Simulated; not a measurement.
# C₄H₁₂Sn: one molecule under many settings

Aim: run C₄H₁₂Sn under a spread of inputs, and see what each costs and gives.

Computed with an electronic-structure code, Gaussian basis. Level: the settings change from run to run.

## Step 1: The relaxed structure

The geometry comes from an earlier relaxation with PBE0-D4 in a triple-zeta def2 set; it is a stationary point, not always the lowest conformer. Sn takes a core potential in def2 sets; no spin-orbit term is included.

SMILES `C[CH2][SnH2][CH2]C`, 17 atoms, charge 0, spin multiplicity 1.

Atoms are counted from 1 here; the program's logs count them from 0.

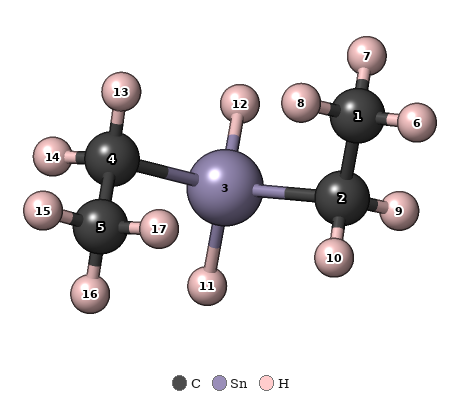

The geometry (carbon dark grey, tin purple, hydrogen pink); atoms are numbered from 1 in the order of the file.

## Step 2: CCSD/STO-3G

This run has atoms shaken by 0.15 Å, high accuracy.

in.yaml reads:

```yaml
crystal:
  periodic: [false, false, false]
  atoms:
    - {symbol: C, position_ang: [1.021540, 1.325751, -1.611558]}
    - {symbol: C, position_ang: [1.564034, 0.663315, -0.257828]}
    - {symbol: Sn, position_ang: [1.252307, -0.681109, 0.305893]}
    - {symbol: C, position_ang: [-1.267155, -1.324965, 0.642615]}
    - {symbol: C, position_ang: [-1.537221, -0.213458, 0.988469]}
    - {symbol: H, position_ang: [0.918665, 2.100170, -2.086056]}
    - {symbol: H, position_ang: [0.952779, 0.411837, -2.587552]}
    - {symbol: H, position_ang: [-0.330312, 0.955280, -1.658162]}
    - {symbol: H, position_ang: [2.371678, 1.085641, -0.365934]}
    - {symbol: H, position_ang: [0.892032, 1.589174, 0.057561]}
    - {symbol: H, position_ang: [1.648351, -1.242459, 1.997583]}
    - {symbol: H, position_ang: [1.631868, -2.014453, -0.632298]}
    - {symbol: H, position_ang: [-1.766559, -1.350103, -0.806038]}
    - {symbol: H, position_ang: [-1.356292, -2.219465, 1.153976]}
    - {symbol: H, position_ang: [-3.098345, 0.037328, 1.427842]}
    - {symbol: H, position_ang: [-1.472240, -0.154710, 2.381400]}
    - {symbol: H, position_ang: [-1.778604, 0.992413, 0.834562]}
basis:
  gaussian: {orbitals: STO-3G}
hamiltonian: {xc: {name: HF}}
correlation: {method: ccsd}
accuracy: high
```

Launch:

```bash
$ dft run in.yaml --threads 4 --pin off --events-out ev --progress --plain --max-ram 11315MiB
```

The program printed (excerpt; [...] marks lines left out):

```text
Functional definition: HF
  name "HF"
  cite "Fock, Z. Phys. 61, 126 (1930) doi:10.1007/BF01340294"
  parent pbe
[...]
1276 factors; integrals over basis functions are off by at most 4.1e-9 eV
[...]
mean field -166502.77266462 eV, -6118.8640357918 hartree, gradient 1.4e-8 eV, S^2 0.000000; 0 other end points of the search recorded, 0 dependent functions left out; unrestricted orbitals would lower it
[...]
unrestricted determinant -166503.77974330 eV, -6118.9010452508 hartree, S^2 1.1685
22 core orbitals not correlated: weight in the atoms' cores, before any rotation towards them, 0.999 or more for the frozen orbitals, at most 0.000 for the correlated occupied ones
reference -166502.77266462 eV, -6118.8640357918 hartree; 21, 21 occupied and 16, 16 virtual orbitals, 1276 factors
second order -9.58231612 eV of doubles, -0.00000000 eV of singles
cycle   1  -11.48234041 eV  change    -1.9e0 eV  update   1.5e-1
[...]
cycle  28  -12.99552329 eV  change   -2.4e-9 eV  update   1.7e-9
Total energy: -166515.76818791 eV, -6119.3416124641 hartree
```

Wall time 4.6 s (4 threads of Arm Neoverse V1, shared host).

T1 0.014.

## Step 3: revPBE0/ANO-RCC-VTZP

Set apart from the defaults: atoms shaken by 0.08 Å.

in.yaml reads:

```yaml
crystal:
  periodic: [false, false, false]
  atoms:
    - {symbol: C, position_ang: [0.778488, 1.266114, -1.803791]}
    - {symbol: C, position_ang: [1.442170, 0.942823, -0.363600]}
    - {symbol: Sn, position_ang: [1.149170, -0.999825, 0.423160]}
    - {symbol: C, position_ang: [-1.112064, -1.237116, 0.443158]}
    - {symbol: C, position_ang: [-1.766649, -0.289914, 1.316534]}
    - {symbol: H, position_ang: [0.772202, 2.357476, -2.103357]}
    - {symbol: H, position_ang: [1.098951, 0.583400, -2.550013]}
    - {symbol: H, position_ang: [-0.442591, 1.240372, -1.655854]}
    - {symbol: H, position_ang: [2.404178, 1.185676, -0.552952]}
    - {symbol: H, position_ang: [1.103842, 1.793385, 0.491099]}
    - {symbol: H, position_ang: [1.803544, -1.135409, 1.925395]}
    - {symbol: H, position_ang: [1.827508, -2.220790, -0.658618]}
    - {symbol: H, position_ang: [-1.499659, -1.186074, -0.555253]}
    - {symbol: H, position_ang: [-1.197962, -2.373205, 0.850833]}
    - {symbol: H, position_ang: [-2.863470, -0.217258, 1.367613]}
    - {symbol: H, position_ang: [-1.472164, -0.008833, 2.367749]}
    - {symbol: H, position_ang: [-1.763604, 0.733224, 0.860323]}
basis:
  gaussian: {orbitals: ANO-RCC-VTZP}
hamiltonian: {xc: {name: revPBE0}}
output: {forces: true}
```

The command is unchanged.

The program printed (excerpt; [...] marks lines left out):

```text
Functional definition: revPBE0
  name "revPBE0"
  cite "Zhang & Yang, Phys. Rev. Lett. 80, 890 (1998) doi:10.1103/PhysRevLett.80.890"
  cite "Adamo & Barone, J. Chem. Phys. 110, 6158 (1999) doi:10.1063/1.478522"
  cite "Perdew, Burke & Ernzerhof, Phys. Rev. Lett. 77, 3865 (1996) doi:10.1103/PhysRevLett.77.3865"
[...]
2404 factors; their error is unknown
[...]
mean field -172410.72075035 eV, -6335.9771233914 hartree, gradient 2.7e-5 eV, S^2 0.000000; 0 other end points of the search recorded, 0 dependent functions left out
[...]
reference -172410.72083775 eV, -6335.9771266033 hartree; 43, 43 occupied and 313, 313 virtual orbitals, 2404 factors
Total energy: -172410.72083775 eV, -6335.9771266033 hartree
Relativity: scalar
Atom 0 at     0.778488     1.266114    -1.803791 Å, force    -4.194677     1.591322     3.094646 eV/Å
[...]
Atom 7 at    -0.442591     1.240372    -1.655854 Å, force     2.791548    -0.731238    -0.591386 eV/Å
Atom 8 at     2.404178     1.185676    -0.552952 Å, force     3.600125     0.444524    -0.036596 eV/Å
Atom 9 at     1.103842     1.793385     0.491099 Å, force     0.627280    -2.319298    -2.336552 eV/Å
Atom 10 at     1.803544    -1.135409     1.925395 Å, force     0.380315    -0.122576     1.003289 eV/Å
Atom 11 at     1.827508    -2.220790    -0.658618 Å, force    -0.186350     0.383984     0.369418 eV/Å
Atom 12 at    -1.499659    -1.186074    -0.555253 Å, force    -0.051842    -0.167381    -0.562504 eV/Å
Atom 13 at    -1.197962    -2.373205     0.850833 Å, force    -0.110192     2.449079    -1.092001 eV/Å
Atom 14 at    -2.863470    -0.217258     1.367613 Å, force    -0.261662    -1.477814     0.086674 eV/Å
Atom 15 at    -1.472164    -0.008833     2.367749 Å, force     0.357536    -1.120152    -0.897010 eV/Å
Atom 16 at    -1.763604     0.733224     0.860323 Å, force     0.917317    -0.294180    -0.060802 eV/Å
Dipole moment:    -0.014770     0.151536    -0.010598 e Å
```

Run time: 34 s. Hardware: 4 threads of Arm Neoverse V1, shared host; peak memory 2.5 GiB.

Largest force 5.450 eV/Å, dipole 0.73 D.

## Step 4: wPBEh/x2c-TZVPPall

Set apart from the defaults: a grid of angular degree 23, finite nuclei.

in.yaml reads:

```yaml
crystal:
  periodic: [false, false, false]
  atoms:
    - {symbol: C, position_ang: [0.714369, 1.246426, -1.723680]}
    - {symbol: C, position_ang: [1.398986, 0.991536, -0.388373]}
    - {symbol: Sn, position_ang: [1.015826, -0.983477, 0.382326]}
    - {symbol: C, position_ang: [-1.115884, -1.270684, 0.505040]}
    - {symbol: C, position_ang: [-1.810933, -0.186115, 1.315817]}
    - {symbol: H, position_ang: [0.914188, 2.257163, -2.093174]}
    - {symbol: H, position_ang: [1.055301, 0.547754, -2.492605]}
    - {symbol: H, position_ang: [-0.371566, 1.139607, -1.649596]}
    - {symbol: H, position_ang: [2.481532, 1.113463, -0.472837]}
    - {symbol: H, position_ang: [1.061934, 1.706892, 0.366491]}
    - {symbol: H, position_ang: [1.708414, -1.156703, 1.943464]}
    - {symbol: H, position_ang: [1.713822, -2.152253, -0.663437]}
    - {symbol: H, position_ang: [-1.500393, -1.300884, -0.517878]}
    - {symbol: H, position_ang: [-1.295883, -2.258646, 0.935677]}
    - {symbol: H, position_ang: [-2.892819, -0.346137, 1.359994]}
    - {symbol: H, position_ang: [-1.446342, -0.155250, 2.346238]}
    - {symbol: H, position_ang: [-1.649650, 0.806907, 0.886834]}
basis:
  gaussian: {orbitals: x2c-TZVPPall, final_grid: {core_spheres: 8, valence_spheres: 7, degree: 23}, nuclear_model: gaussian}
hamiltonian: {xc: {name: wPBEh}}
output: {forces: true}
```

Launched as before.

The program printed (excerpt; [...] marks lines left out):

```text
Functional definition: wPBEh
  name "wPBEh"
  cite "Heyd, Scuseria & Ernzerhof, J. Chem. Phys. 118, 8207 (2003) doi:10.1063/1.1564060"
  cite "Krukau, Vydrov, Izmaylov & Scuseria, J. Chem. Phys. 125, 224106 (2006) doi:10.1063/1.2404663"
  cite "Heyd & Scuseria, J. Chem. Phys. 120, 7274 (2004) doi:10.1063/1.1668634"
  cite "Ernzerhof & Perdew, J. Chem. Phys. 109, 3313 (1998) doi:10.1063/1.476928"
  cite "Perdew, Burke & Ernzerhof, Phys. Rev. Lett. 77, 3865 (1996) doi:10.1103/PhysRevLett.77.3865"
  parent pbe
[...]
2096 factors; their error is unknown
148 factors; integrals over basis functions are off by at most 3.2e-7 eV
[...]
mean field -172402.00334728 eV, -6335.6567647376 hartree, gradient 8.0e-6 eV, S^2 0.000000; 0 other end points of the search recorded, 0 dependent functions left out
[...]
Atom 7 at    -0.371566     1.139607    -1.649596 Å, force     0.039834     0.007618    -0.002627 eV/Å
Atom 8 at     2.481532     1.113463    -0.472837 Å, force    -0.041836     0.000137     0.003551 eV/Å
Atom 9 at     1.061934     1.706892     0.366491 Å, force     0.017062    -0.024903    -0.027470 eV/Å
Atom 10 at     1.708414    -1.156703     1.943464 Å, force     0.021341    -0.005774     0.045133 eV/Å
Atom 11 at     1.713822    -2.152253    -0.663437 Å, force     0.020938    -0.034950    -0.029261 eV/Å
Atom 12 at    -1.500393    -1.300884    -0.517878 Å, force     0.013402    -0.003018     0.038562 eV/Å
Atom 13 at    -1.295883    -2.258646     0.935677 Å, force     0.002622     0.037544    -0.018557 eV/Å
Atom 14 at    -2.892819    -0.346137     1.359994 Å, force     0.033490     0.006064     0.001185 eV/Å
Atom 15 at    -1.446342    -0.155250     2.346238 Å, force    -0.013303    -0.001241    -0.035199 eV/Å
Atom 16 at    -1.649650     0.806907     0.886834 Å, force    -0.009248    -0.036513     0.014571 eV/Å
Dipole moment:    -0.131608     0.126933    -0.048751 e Å
```

Run time: 14 s. Hardware: 4 threads of Arm Neoverse V1, shared host; peak memory 1.7 GiB.

Largest force 0.116 eV/Å, dipole 0.91 D.

## Step 5: wB97M-V/def2-SVPD

This run has a grid of angular degree 47, the search for lower states set to off.

Edit in.yaml of step 4 so:

```diff
@@ -21,4 +21,5 @@
 basis:
-  gaussian: {orbitals: x2c-TZVPPall, final_grid: {core_spheres: 8, valence_spheres: 7, degree: 23}, nuclear_model: gaussian}
-hamiltonian: {xc: {name: wPBEh}}
+  gaussian: {orbitals: def2-SVPD, final_grid: {core_spheres: 20, valence_spheres: 16, degree: 47}}
+hamiltonian: {xc: {name: wB97M-V}}
+scf: {lower_state_search: off}
 output: {forces: true}
```

Same command.

The program printed (excerpt; [...] marks lines left out):

```text
Functional definition: wB97M-V
  name "wB97M-V"
  cite "Mardirossian & Head-Gordon, J. Chem. Phys. 144, 214110 (2016) doi:10.1063/1.4952647"
  cite "Becke, J. Chem. Phys. 107, 8554 (1997) doi:10.1063/1.475007"
  cite "Vydrov & Van Voorhis, J. Chem. Phys. 133, 244103 (2010) doi:10.1063/1.3521275"
  # Of w^i u^j: cxij and so on, Table III.
[...]
  gx(w, u) = 1 - cx + cx01*u + cx10*w
  gss(w, u) = css00 + css04*u^4 + css10*w + css20*w^2 + css43*w^4*u^3
  gos(w, u) = cos00 + cos10*w + (cos20 + cos21*u)*w^2 + (cos60 + cos61*u)*w^6
[...]
      + integral(e_c_pw_mod_opposite_spin*gos(b97_w_opposite, b97_u_opposite)) + vv10(b, c)
[...]
1826 factors; their error is unknown
748 factors; integrals over basis functions are off by at most 2.1e-6 eV
[...]
Atom 9 at     1.061934     1.706892     0.366491 Å, force    -0.058128     0.173297     0.133365 eV/Å
Atom 10 at     1.708414    -1.156703     1.943464 Å, force    -0.017920     0.008701    -0.026432 eV/Å
Atom 11 at     1.713822    -2.152253    -0.663437 Å, force    -0.016864     0.024888     0.013795 eV/Å
Atom 12 at    -1.500393    -1.300884    -0.517878 Å, force    -0.111678    -0.011220    -0.196438 eV/Å
Atom 13 at    -1.295883    -2.258646     0.935677 Å, force    -0.068827    -0.189578     0.074659 eV/Å
Atom 14 at    -2.892819    -0.346137     1.359994 Å, force    -0.174171    -0.022570     0.006494 eV/Å
Atom 15 at    -1.446342    -0.155250     2.346238 Å, force     0.067425     0.007072     0.191212 eV/Å
Atom 16 at    -1.649650     0.806907     0.886834 Å, force     0.029152     0.186994    -0.084513 eV/Å
Dipole moment:    -0.119815     0.115560    -0.044381 e Å
Checks for a lower state left out: stability, starts, cluster_reference, orbital_swaps, neighbouring_geometries, increment
```

Wall time 12 s (4 threads of Arm Neoverse V1, shared host); peak memory 0.81 GiB.

Largest force 0.258 eV/Å, dipole 0.83 D.

[end of part 1 of 2]
